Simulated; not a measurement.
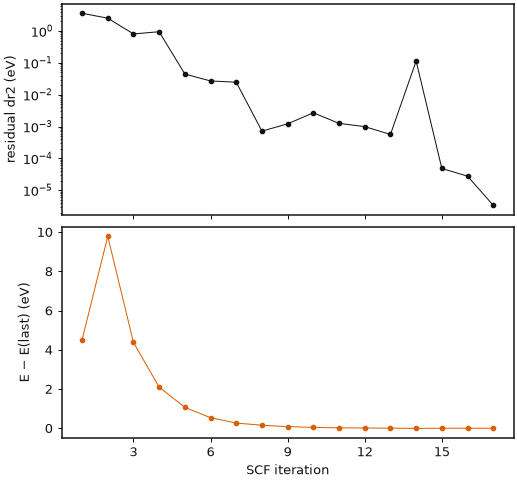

The plot shows the SCF iterations of a calculation: density residual dr2, Harris–Foulkes energy less its last value.

Gd2Ni2Sn (5 atoms in the cell), run with an electronic-structure code.

```
crystal:
  lattice:
    - [-2.1243021935, 2.787440248, 4.1221118336]
    - [2.1243021935, -2.787440248, 4.1221118336]
    - [2.1243021935, 2.787440248, -4.1221118336]
  atoms:
    - { symbol: Gd, position: [0.2970782811, 0.7970782811, 0.5], spin: 7.7, spin_axis: [0, 0, 1] }
    - { symbol: Gd, position: [0.7029217189, 0.2029217189, 0.5], spin: 7.7, spin_axis: [0, 0, 1] }
    - { symbol: Ni, position: [0.7136889722, 0.5, 0.2136889722] }
    - { symbol: Ni, position: [0.2863110278, 0.5, 0.7863110278] }
    - { symbol: Sn, position: [0.0, 0.0, 0.0] }
basis:
  ecutwfc: 420
kpoints:
  mp_grid: { grid: [10, 10, 10] }
hamiltonian:
  xc: pbesol
  pseudopotentials: { kind: paw_fr }
scf:
  occupations: { method: gaussian, width: 0.05 }
  lower_state_search: "off"
output:
  forces: true
  eigenvalues: true
  stress: true
magnetization:
  noncollinear: true
  spin_orbit: true
```

Launched with:
```bash
dft run input.yaml --threads 8 --pin off --max-ram 14336MiB --backend cpu --events-out ev --progress --plain --runs-dir out
```

Was self-consistency reached?

Answer. It did not finish: the time limit cut it off after 17 iterations. The residual is still falling at the last step (down to 3 × 10⁻⁶). The program keeps the magnetisation out of the quasi-Newton mixer until iteration 12 and then restarts the mixer with it.

What is the residual at the start and at the end?

Answer. It starts near 4 and ends near 3 × 10⁻⁶ eV.

Time and hardware: the run behind this (5 atoms in its input) was stopped at its time limit after 64 s of wall time on 8 threads of Intel Xeon 6975P-C (Granite Rapids), with a peak memory of 3.8 GiB. The host was shared, so the time is rough. The program was a development build.
